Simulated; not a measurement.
# Electron bands of AlNi₃ by spin

AlNi₃, cubic, space group Pm3̄m (No. 221), a = 3.523 Å. Calculated with the PBE functional (a plane-wave cutoff of 420 eV and 10 × 10 × 10 k-points). The cell of 4 atoms carries a moment of 0.70 μB. Zero is the Fermi level, the same for both spins.

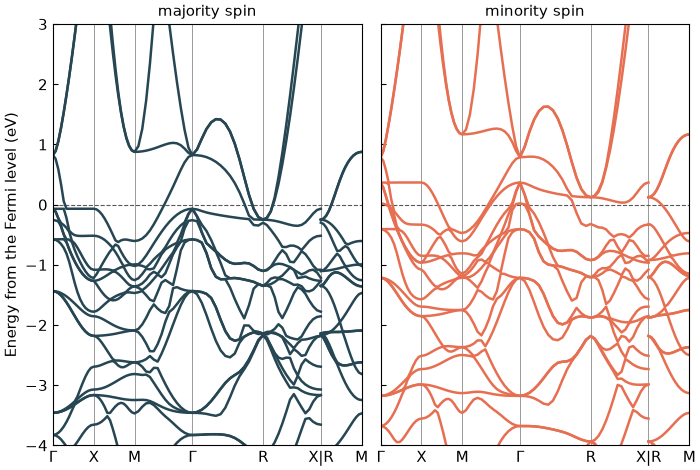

Three majority bands cross the Fermi level. Five minority bands cross the Fermi level. The bands are those of this one magnetic state; whether another order of the moments lies lower isn't tested here.

Measured cost: 24 s on 2 threads of AMD EPYC 9R45 (Zen 5), shared host (SCF, bands and DOS, PBE, spin-polarised, AlNi3, 4 atoms, k-mesh 10×10×10, cutoff 420 eV, dense mesh 18×18×18).
